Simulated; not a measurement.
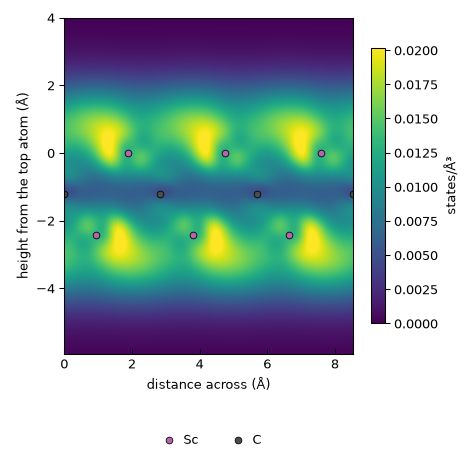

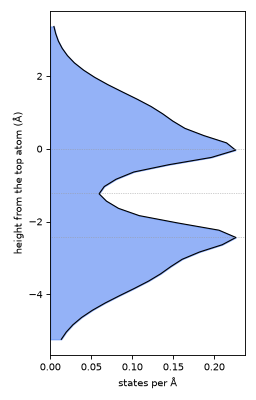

Density of all states between 0.00 and +0.25 eV (zero: the Fermi level) of monolayer Sc2C: side view, averaged along the second cell vector, and the full density summed over planes, the part near the nuclei included (dotted lines mark the atomic planes).

The first picture shows the smooth PAW orbitals' density alone, which lacks about 15 % of these states' charge, near the nuclei; the shares below count all of it.

Method: DFT PBE+D3(BJ), scalar-relativistic, plane waves, PAW. Cutoff 420 eV, 36 × 36 k-points, Gaussian smearing 0.05 eV, dipole correction. No spin polarisation. The run warns that the functional's potential is rough in the thin density of the vacuum, where the tip is; weak contrasts and barriers may feel it.

```cif
data_structure
_symmetry_space_group_name_H-M 'P 1'
_symmetry_Int_Tables_number 1
_cell_length_a 3.2843
_cell_length_b 3.2843
_cell_length_c 22.4385
_cell_angle_alpha 90.000
_cell_angle_beta 90.000
_cell_angle_gamma 120.000
_cell_volume 209.61
loop_
_atom_site_label
_atom_site_type_symbol
_atom_site_fract_x
_atom_site_fract_y
_atom_site_fract_z
_atom_site_occupancy
Sc1 Sc 0.33333 0.66667 0.44566 1
C1 C 0.00000 0.00000 0.50000 1
Sc2 Sc 0.66667 0.33333 0.55434 1
```

**Where in the slab do these states sit?**

The window holds 0.91 states per cell. Shares by plane (space cut midway between planes), top to bottom: Sc 44 %, C 12 %, Sc 44 %; the outer planes' shares include the vacuum, and density in a gap between layers is shared out between the planes on either side. About 17 % lies outside the slab, over 1.4 Å beyond its outer planes.

Timing: 3 timed runs behind this (inputs of 3 atoms) needed 8.7 to 93 s of wall time each, on one thread of Arm Neoverse V1. Among them: PBE+D3(BJ) relaxation, 8.7 s. Launch command: `dft run input.yaml --threads 1 --pin off --max-ram 2211MiB --backend cpu --events-out ev --progress --plain --runs-dir out`. The hosts were shared, and the program was a development build.
